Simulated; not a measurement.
# Charge states of Zn_Ga in GaP

Zn on a Ga site (Zn_Ga) in GaP (F4̄3m), in a supercell of 54 atoms. The total energies were computed with HSE06, at geometries from r²SCAN. Formation energies are given with chemical potentials of the pure elements. For Ga that is the Ga-rich limit. Other conditions shift all charge states alike, by an amount that depends on the compounds of Zn too. Each straight piece belongs to one charge state, whose charge is the slope; dots mark the transition levels.

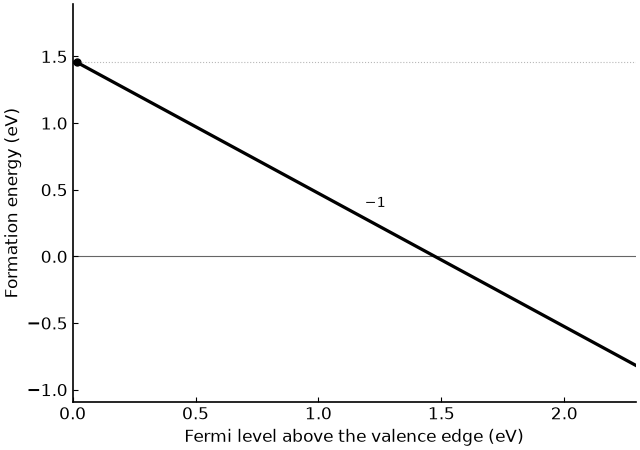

**Which charge state is the lowest with the Fermi level 0.9 eV above the valence edge, and what does the defect cost there?** −1, at 0.57 eV.

**Where is the level ε(0/−1)?** 0.02 eV above the valence edge, which is 2.27 eV below the conduction edge.

**Does it act as a donor or an acceptor when the Fermi level is in the middle of the gap?** As an acceptor: it is negatively charged.

Levels within about 0.2 eV of a band edge can't be told from shallow ones in a cell of 54 atoms. Where a line runs below zero the crystal would take up the defect until the Fermi level has moved. Charge states from +1 to −1 were run. In charge state +1 carriers would sit in a band of the host, so it is left out. Charged states carry corrections for the periodic images and the potential's zero, of up to 0.19 eV. The gap is 2.29 eV in HSE06. The chemical potential of Zn is that of the pure element; where a compound with the host's elements holds it more firmly, the true limit is lower, which raises all these energies alike and leaves the levels alone.

Measured cost of this study's runs, whether or not they are used above, on shared hosts:

| run | level | formula | atoms | charge | k-mesh | cutoff | hardware | wall time |
| --- | --- | --- | --- | --- | --- | --- | --- | --- |
| SCF | HSE06 | ZnGa26P27 | 54 | -1 | 2×2×2 | 420 eV | 1 × NVIDIA GB200 (shared by up to 2 runs) with 32 threads of Arm Neoverse V2 | 26 s |
| SCF and fields at the nuclei | HSE06, spin-polarised | ZnGa26P27 | 54 | 0 | 2×2×2 | 420 eV | 1 × NVIDIA GB200 (shared by up to 2 runs) with 32 threads of Arm Neoverse V2 | 47 s |
| SCF | HSE06 | ZnGa26P27 | 54 | +1 | 2×2×2 | 420 eV | 1 × NVIDIA GB200 (shared by up to 2 runs) with 32 threads of Arm Neoverse V2 | 34 s |
| SCF and fields at the nuclei | HSE06, spin-polarised | ZnGa26P27 | 54 | +1 | 2×2×2 | 420 eV | 1 × NVIDIA GB200 (shared by up to 2 runs) with 32 threads of Arm Neoverse V2 | 59 s |
| SCF | HSE06 | GaP | 54 | 0 | 2×2×2 | 420 eV | 1 × NVIDIA GB200 (shared by up to 2 runs) with 32 threads of Arm Neoverse V2 | 12 s |
| SCF | HSE06 | GaP | 2 | 0 | 6×6×6 | 420 eV | 1 × NVIDIA GB200 (shared by up to 2 runs) with 32 threads of Arm Neoverse V2 | 3 s |
| place-levels (post-processing) | HSE06 | ZnGa26P27 | 54 | 0 | – | – | 32 threads of Arm Neoverse V2 | 0.26 s |

Each time is that of one step. Some steps read the files of earlier runs, which need not all be listed here.
